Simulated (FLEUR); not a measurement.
# Magnetic state of MnGe from several starts, part 2 of 3

Wanted: the moments of MnGe and the energy of each order that was tried.

FLEUR MaX-R8.1; PBE; all-electron FLAPW, Dirac cores, scalar-relativistic bands.

So far. Step 2 (Order 1, typed as ferro ++++): After 25 cycles the largest moment stands at 2.13 μB.

### 3. Order 2, typed as antiferro ++--

An opposed order shows whether neighbours prefer unlike signs.

The input, inp.xml:

```
<?xml version="1.0" encoding="UTF-8" standalone="no"?>
<fleurInput fleurInputVersion="0.39">
   <comment>
      MnGe
   </comment>
   <calculationSetup>
      <cutoffs Kmax="3.69" Gmax="11.1" GmaxXC="11.1" numbands="0"/>
      <scfLoop itmax="90" minDistance="0.00002" maxIterBroyd="15" imix="Anderson" alpha="0.05" precondParam="0.0" spinf="2.0" sdNocoIR="T"/>
      <coreElectrons ctail="T" frcor="F" kcrel="0" coretail_lmax="0"/>
      <xcFunctional name="pbe" relativisticCorrections="F"/>
      <magnetism jspins="2"/>
      <soc l_soc="F" theta="0.0" phi="0.0" spav="F"/>
      <expertModes spex="0" secvar="F"/>
      <geometryOptimization l_f="F" forcealpha="1.0" forcemix="BFGS" epsdisp="0.00001" epsforce="0.00001"/>
      <ldaU l_linMix="F" mixParam="0.05" spinf="1.0"/>
   </calculationSetup>
   <cell>
      <bzIntegration valenceElectrons="116.0" mode="hist" fermiSmearingEnergy="0.00183747">
         <kPointListSelection listName="default-1"/>
         <xi:include xmlns:xi="http://www.w3.org/2001/XInclude" href="kpts.xml"> </xi:include>
      </bzIntegration>
      <xi:include xmlns:xi="http://www.w3.org/2001/XInclude" href="sym.xml"> </xi:include>
      <bulkLattice scale="1.0">
         <bravaisMatrix>
            <row-1>    8.9289617212969397     0.0000000000000000     0.0000000000000000</row-1>
            <row-2>    0.0000000000000000     8.9289617212969397     0.0000000000000000</row-2>
            <row-3>    0.0000000000000000     0.0000000000000000     8.9289617212969397</row-3>
         </bravaisMatrix>
      </bulkLattice>
   </cell>
   <atomSpecies>
      <species name="Manganese 3.501" element="Mn" atomicNumber="25">
         <mtSphere radius="2.22" gridPoints="735" logIncrement="0.016"/>
         <atomicCutoffs lmax="8" lnonsphr="6"/>
         <electronConfig flipSpins="F">
            <coreConfig>(1s1/2) (2s1/2) (2p1/2) (2p3/2)</coreConfig>
            <valenceConfig>(3s1/2) (3p1/2) (3p3/2) (4s1/2) (3d3/2) (3d5/2)</valenceConfig>
            <stateOccupation state="(3d3/2)" spinUp="1.2505" spinDown="0.7495"/>
            <stateOccupation state="(3d5/2)" spinUp="3.0" spinDown="0.0"/>
         </electronConfig>
         <energyParameters s="4" p="4" d="3" f="4"/>
         <lo type="SCLO" l="0" n="3" eDeriv="0"/>
         <lo type="SCLO" l="1" n="3" eDeriv="0"/>
      </species>
      <species name="Manganese -3.501" element="Mn" atomicNumber="25">
         <mtSphere radius="2.22" gridPoints="735" logIncrement="0.016"/>
         <atomicCutoffs lmax="8" lnonsphr="6"/>
         <electronConfig flipSpins="F">
            <coreConfig>(1s1/2) (2s1/2) (2p1/2) (2p3/2)</coreConfig>
            <valenceConfig>(3s1/2) (3p1/2) (3p3/2) (4s1/2) (3d3/2) (3d5/2)</valenceConfig>
            <stateOccupation state="(3d3/2)" spinUp="0.7495" spinDown="1.2505"/>
            <stateOccupation state="(3d5/2)" spinUp="0.0" spinDown="3.0"/>
         </electronConfig>
         <energyParameters s="4" p="4" d="3" f="4"/>
         <lo type="SCLO" l="0" n="3" eDeriv="0"/>
         <lo type="SCLO" l="1" n="3" eDeriv="0"/>
      </species>
      <species name="Germanium (Ge)" element="Ge" atomicNumber="32">
         <mtSphere radius="2.22" gridPoints="735" logIncrement="0.017"/>
         <atomicCutoffs lmax="8" lnonsphr="6"/>
         <electronConfig flipSpins="F">
            <coreConfig>(1s1/2) (2s1/2) (2p1/2) (2p3/2) (3s1/2) (3p1/2) (3p3/2)</coreConfig>
            <valenceConfig>(4s1/2) (3d3/2) (3d5/2) (4p1/2) (4p3/2)</valenceConfig>
            <stateOccupation state="(4p1/2)" spinUp="0.333333" spinDown="0.333333"/>
            <stateOccupation state="(4p3/2)" spinUp="0.666667" spinDown="0.666667"/>
         </electronConfig>
         <energyParameters s="4" p="4" d="3" f="4"/>
      </species>
   </atomSpecies>
   <atomGroups>
      <atomGroup species="Manganese 3.501">
         <relPos label="                   1">-.3628881800 .1371118200 .3628881800</relPos>
         <relPos label="                   2">.1371118200 .3628881800 -.3628881800</relPos>
         <force calculate="T" relaxXYZ="TTT"/>
      </atomGroup>
      <atomGroup species="Manganese -3.501">
         <relPos label="                   3">.3628881800 -.3628881800 .1371118200</relPos>
         <relPos label="                   4">-.1371118200 -.1371118200 -.1371118200</relPos>
         <force calculate="T" relaxXYZ="TTT"/>
      </atomGroup>
      <atomGroup species="Germanium (Ge)">
         <relPos label="                   5">.3423633700 -.1576366300 -.3423633700</relPos>
         <relPos label="                   6">-.1576366300 -.3423633700 .3423633700</relPos>
         <force calculate="T" relaxXYZ="TTT"/>
      </atomGroup>
      <atomGroup species="Germanium (Ge)">
         <relPos label="                   7">-.3423633700 .3423633700 -.1576366300</relPos>
         <relPos label="                   8">.1576366300 .1576366300 .1576366300</relPos>
         <force calculate="T" relaxXYZ="TTT"/>
      </atomGroup>
   </atomGroups>
   <output dos="F" band="F" slice="F">
      <bandDOS minEnergy="-.5*Htr" maxEnergy="0.5*Htr" sigma="0.015" storeEVData="T"/>
      <plotting iplot="0" polar="F">
         <plot TwoD="T" vec1="  1.0  0.0  0.0" vec2="  0.0  1.0  0.0" vec3="  0.0  0.0  1.0" zero="  0.0  0.0  0.0" file="plot"/>
      </plotting>
      <moessbauerParams electricFieldGradient="F" isomerShift="F" coreHyperfine="F" valenceHyperfine="F"/>
   </output>
</fleurInput>
```

The input, crystal.txt:

```
MnGe
&input film=F cartesian=F /
4.72500306000  0.00000000000  0.00000000000
0.00000000000  4.72500306000  0.00000000000
0.00000000000  0.00000000000  4.72500306000
1.8897261246
1.0 1.0 1.0

8
25 0.63711182000  0.13711182000  0.36288818000 : 3.501
25 0.13711182000  0.36288818000  0.63711182000 : 3.501
25 0.36288818000  0.63711182000  0.13711182000 : -3.501
25 0.86288818000  0.86288818000  0.86288818000 : -3.501
32 0.34236337000  0.84236337000  0.65763663000
32 0.84236337000  0.65763663000  0.34236337000
32 0.65763663000  0.34236337000  0.84236337000
32 0.15763663000  0.15763663000  0.15763663000

&kpt div1=8 div2=8 div3=8 gamma=T /
```

Started as:

```
> OMP_NUM_THREADS=1 inpgen -f crystal.txt > inpgen.log  # inp.xml is then edited as shown
> OMP_NUM_THREADS=1 mpirun -n 4 fleur_MPI > fleur.log
```

The log of the run:

```text
[banner, memory and clock lines left out]
Welcome to FLEUR        (www.flapw.de)
      MaX-Release 8.1          (www.max-centre.eu)

 ========== k-point set info ==========
 Selected k-point list: default-1
 k-point list type: mesh
 0 x 0 x 0
 Number of k points: 172

 ------------Calculation Setup---------------------------
 Number of PE/node        :            4
 Number of OMP-threads    :            1
 k-points in parallel     :            4
 pe's per k-point         :            1
 No of k-point loops      :           43
 Eigenvalue solver        :       lapack
 Number of basis functions:          672
 Approximate size of matrices (H+S) per k-point:         0.013 GB
 Iteration:     1   Distance:      15.24853988 me/bohr^3
 Iteration:     2   Distance:      14.81722986 me/bohr^3
 Iteration:     3   Distance:      12.89748203 me/bohr^3
 Iteration:     4   Distance:       5.51236997 me/bohr^3
 Iteration:     5   Distance:       6.66864502 me/bohr^3
 Iteration:     6   Distance:       3.65813257 me/bohr^3
 Iteration:     7   Distance:       3.90479941 me/bohr^3
 Iteration:     8   Distance:       2.28524223 me/bohr^3
 Iteration:     9   Distance:       2.18788019 me/bohr^3
 Iteration:    10   Distance:       1.07885550 me/bohr^3
[... 17 iterations left out ...]
 Iteration:    28   Distance:       0.00024552 me/bohr^3
 Iteration:    29   Distance:       0.00018052 me/bohr^3
 Iteration:    30   Distance:       0.00017474 me/bohr^3
 Iteration:    31   Distance:       0.00017010 me/bohr^3
 Iteration:    32   Distance:       0.00010641 me/bohr^3
 Iteration:    33   Distance:       0.00005069 me/bohr^3
 Iteration:    34   Distance:       0.00003488 me/bohr^3
 Iteration:    35   Distance:       0.00002874 me/bohr^3
 Iteration:    36   Distance:       0.00002085 me/bohr^3
 Iteration:    37   Distance:       0.00001680 me/bohr^3

 ********************************************************************
 Run finished successfully
 Stop message:
   all done
 ********************************************************************

--- out.xml (last complete iteration) ---
<iteration numberForCurrentRun="   37" overallNumber="   37">
         [... left out ...]
         <bandgap value="0.0000015543" units="eV"/>
         <sumValenceSingleParticleEnergies value="-61.0479196930" units="Htr"/>
         <FermiEnergy value="0.4051777168" units="Htr"/>
         <valenceDensity>
            <mtCharges spin="1">
               <mtCharge atomType="1" total="7.7287876" s="1.1286789" p="3.1367775" d="3.4542508" f="0.0077888"/>
               <mtCharge atomType="2" total="5.8791682" s="1.1136761" p="3.1229475" d="1.6333640" f="0.0078369"/>
               <mtCharge atomType="3" total="6.1087035" s="0.5247319" p="0.5731463" d="4.9983222" f="0.0103111"/>
               <mtCharge atomType="4" total="6.1047324" s="0.5294938" p="0.5629906" d="4.9992900" f="0.0107151"/>
            </mtCharges>
            <mtCharges spin="2">
               <mtCharge atomType="1" total="5.8791618" s="1.1136760" p="3.1229475" d="1.6333578" f="0.0078369"/>
               <mtCharge atomType="2" total="7.7287817" s="1.1286788" p="3.1367773" d="3.4542452" f="0.0077889"/>
               <mtCharge atomType="3" total="6.1047325" s="0.5294934" p="0.5629911" d="4.9992900" f="0.0107151"/>
               <mtCharge atomType="4" total="6.1087041" s="0.5247322" p="0.5731466" d="4.9983222" f="0.0103111"/>
            </mtCharges>
            <spinDependentCharge spin="1" total="58.0000128" interstitial="6.3572292" mtSpheres="51.6427835"/>
            <spinDependentCharge spin="2" total="57.9999872" interstitial="6.3572270" mtSpheres="51.6427602"/>
            <totalCharge value="116.0000000000"/>
         </valenceDensity>
         [... left out ...]
         <magneticMomentsInMTSpheres units="muBohr">
            <globalMagMoment atomType="1" vec="0.00000   0.00000   1.84963"/>
            <localMagMoment atomType="1" vec="0.00000   0.00000   1.84963"/>
            <globalMagMoment atomType="2" vec="0.00000   0.00000  -1.84961"/>
            <localMagMoment atomType="2" vec="0.00000   0.00000  -1.84961"/>
            <globalMagMoment atomType="3" vec="0.00000   0.00000   0.00397"/>
            <localMagMoment atomType="3" vec="0.00000   0.00000   0.00397"/>
            <globalMagMoment atomType="4" vec="0.00000   0.00000  -0.00397"/>
            <localMagMoment atomType="4" vec="0.00000   0.00000  -0.00397"/>
         </magneticMomentsInMTSpheres>
         [... left out ...]
         <totalEnergy value="   -13030.9543274515" units="Htr">
            <sumOfEigenvalues value="    -7491.4267282565">
               <coreElectrons value="-7430.3788085634"/>
               <valenceElectrons value="-61.0479196930"/>
            </sumOfEigenvalues>
            <densityCoulombPotentialIntegral value="-20071.5454927351"/>
            <densityEffectivePotentialIntegral value="-20758.4249643643"/>
            <chargeDenXCDenIntegral value="-528.5772572423"/>
            <FockExchangeEnergyValence value="0.0000000000"/>
            <FockExchangeEnergyCore value="0.0000000000"/>
         [... left out ...]
            <tkbTimesEntropy value="0.0022314658"/>
            <freeEnergy value="-13030.9565589173"/>
            <extrapolationTo0K value="-13030.9554431844"/>
         </totalEnergy>
         <densityConvergence units="me/bohr^3">
            <chargeDensity spin="1" distance="0.0000086610"/>
            <chargeDensity spin="2" distance="0.0000092270"/>
            <overallChargeDensity distance="0.0000061815"/>
            <spinDensity distance="0.0000167955"/>
         </densityConvergence>
      </iteration>
```

The job ended after 14 min (4 MPI ranks of Intel Xeon 6975P-C (Granite Rapids), shared host; peak memory 0.97 GiB).

Spin moment in the muffin-tin sphere by atom:

| atom | spin moment in the muffin-tin sphere (μB) |
| --- | --- |
| Mn1 | 1.85 |
| Mn2 | 1.85 |
| Mn3 | -1.85 |
| Mn4 | -1.85 |
| Ge5 | 0.00 |
| Ge6 | 0.00 |
| Ge7 | 0.00 |
| Ge8 | 0.00 |

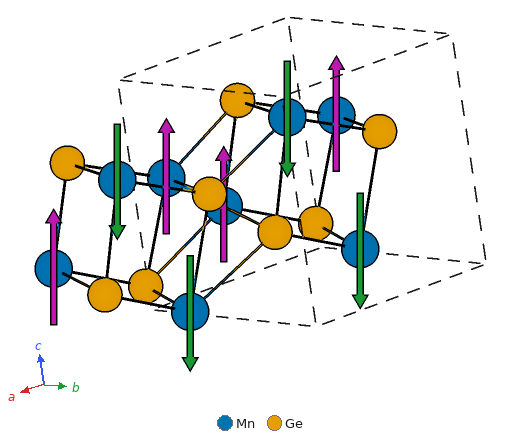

Spin moment in the muffin-tin sphere as arrows, the longest 1.85 μB. Up and down stand for the sign. Arrows give size and sign along the axis of quantisation, drawn up and down the page. The two directions have two colours. 2×1×1 cells are drawn.

Read from the output:

```
free energy                                                       : -354590.3921 eV
program's band gap on this mesh (in a metal only a level spacing) : 1.55e-6 eV
magnetization                                                     : 0 μB
final state                                                       : antiferromagnetic
```

It lies 103 meV a seeded atom over the first start, and its largest moment is 1.85 μB against 2.13 μB.

### 4. Start 3: ferri +++-

An opposed order shows whether neighbours prefer unlike signs.

Changes to inp.xml since step 3:

```diff
@@ -73,2 +73,3 @@
          <relPos label="                   2">.1371118200 .3628881800 -.3628881800</relPos>
+         <relPos label="                   3">.3628881800 -.3628881800 .1371118200</relPos>
          <force calculate="T" relaxXYZ="TTT"/>
@@ -76,3 +77,2 @@
       <atomGroup species="Manganese -3.501">
-         <relPos label="                   3">.3628881800 -.3628881800 .1371118200</relPos>
          <relPos label="                   4">-.1371118200 -.1371118200 -.1371118200</relPos>
@@ -83,2 +83,3 @@
          <relPos label="                   6">-.1576366300 -.3423633700 .3423633700</relPos>
+         <relPos label="                   7">-.3423633700 .3423633700 -.1576366300</relPos>
          <force calculate="T" relaxXYZ="TTT"/>
@@ -86,3 +87,2 @@
       <atomGroup species="Germanium (Ge)">
-         <relPos label="                   7">-.3423633700 .3423633700 -.1576366300</relPos>
          <relPos label="                   8">.1576366300 .1576366300 .1576366300</relPos>
```

Changes to crystal.txt since step 3:

```diff
@@ -11,3 +11,3 @@
 25 0.13711182000  0.36288818000  0.63711182000 : 3.501
-25 0.36288818000  0.63711182000  0.13711182000 : -3.501
+25 0.36288818000  0.63711182000  0.13711182000 : 3.501
 25 0.86288818000  0.86288818000  0.86288818000 : -3.501
```

The log of the run:

```text
[banner, memory and clock lines left out]
Welcome to FLEUR        (www.flapw.de)
      MaX-Release 8.1          (www.max-centre.eu)

 ========== k-point set info ==========
 Selected k-point list: default-1
 k-point list type: mesh
 0 x 0 x 0
 Number of k points: 92

 [... set-up left out ...]
 Iteration:     1   Distance:      14.44273116 me/bohr^3
 Iteration:     2   Distance:      14.02045876 me/bohr^3
 Iteration:     3   Distance:      12.28733431 me/bohr^3
 Iteration:     4   Distance:       6.80758010 me/bohr^3
 Iteration:     5   Distance:       5.35950527 me/bohr^3
[...]
<sumOfEigenvalues value="    -7491.4209166180">
               <coreElectrons value="-7430.3645195518"/>
               <valenceElectrons value="-61.0563970661"/>
            </sumOfEigenvalues>
         [... left out ...]
            <freeEnergy value="-13030.9588123607"/>
            <extrapolationTo0K value="-13030.9577847978"/>
         </totalEnergy>
         <densityConvergence units="me/bohr^3">
            <chargeDensity spin="1" distance="0.5536931773"/>
            <chargeDensity spin="2" distance="0.6976409774"/>
            <overallChargeDensity distance="0.4095984306"/>
            <spinDensity distance="1.1911285663"/>
         </densityConvergence>
      </iteration>
```

Wall time 19 min (4 MPI ranks); peak memory 0.74 GiB.

The run stopped without converging, so none of its numbers is a property of the system.

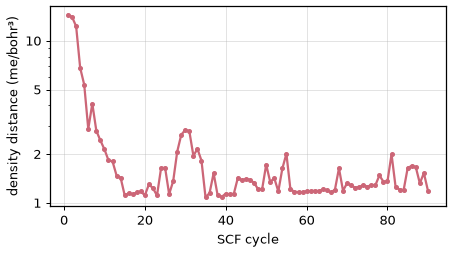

Distance of input and output densities by cycle.

After 90 cycles the density distance stands at 1.2 me/bohr³, above the threshold of 2e-05.

(Part 2 of 3 ends here.)

[Logs and program files are shortened in this print: banners, set-up blocks, solver, clock and traceback lines can be left out without a mark of their own.]

[Logs are printed without paths, hosts, clocks, repeated set-up lines and the standing remarks that a program may print on its own settings, such as how far it seeks lower states.]

[Hosts, paths, dates, database ids (printed as entryN), source tags and the programs' standing remarks are cut or masked in the printed files.]

[Where a cell is said to come from a database of computed structures, the database is the Materials Project.]
